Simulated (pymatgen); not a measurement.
# Diffraction lines of CaMg₂Bi₂

CaMg₂Bi₂ (space group P3̄m1, No. 164); a = 4.730 Å and c = 7.680 Å. This is a computed pattern, not a measured one: kinematic X-ray intensities for Cu Kα radiation (1.5418 Å) from 5° to 75°, with B factors of 0.4 to 0.9 Å² and neutral spherical atoms. Lines under 2 % of the strongest are left out.

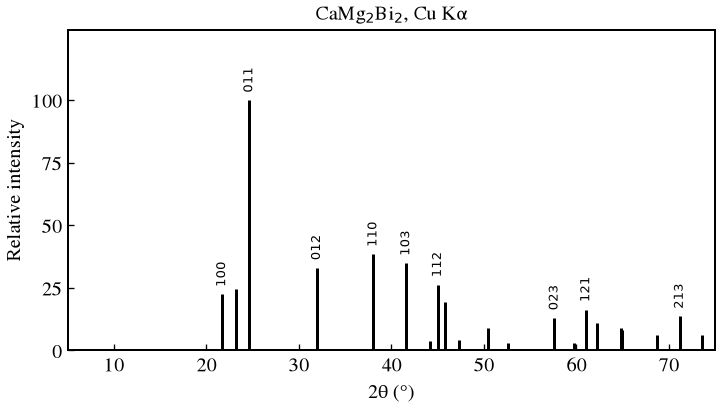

The strongest line is (011) at 2θ = 24.63°, which by Bragg's law belongs to a spacing of 3.614 Å. The next strongest, (110) at 38.05°, reaches 38 % of it. The first line, (100) at 21.70°, comes from the widest-spaced planes that reflect noticeably, 4.096 Å apart. The lines (002) and (004) are orders of reflection by the same planes, stacked along the long c axis.

The nine strongest lines:

| 2θ (°) | d (Å) | hkl | planes | relative intensity |
| --- | --- | --- | --- | --- |
| 21.70 | 4.096 | 100 | 6 | 22 |
| 23.16 | 3.840 | 002 | 2 | 25 |
| 24.63 | 3.614 | 011 | 12 | 100 |
| 31.95 | 2.801 | 012 | 12 | 33 |
| 38.05 | 2.365 | 110 | 6 | 38 |
| 41.60 | 2.171 | 103 | 12 | 35 |
| 45.02 | 2.014 | 112 | 12 | 26 |
| 45.85 | 1.979 | 201 | 12 | 19 |
| 61.05 | 1.518 | 121 | 24 | 16 |

Run time: 1.3 s on 1 thread of Arm Neoverse V2, shared host (pymatgen, X-ray powder pattern, CaMg2Bi2).
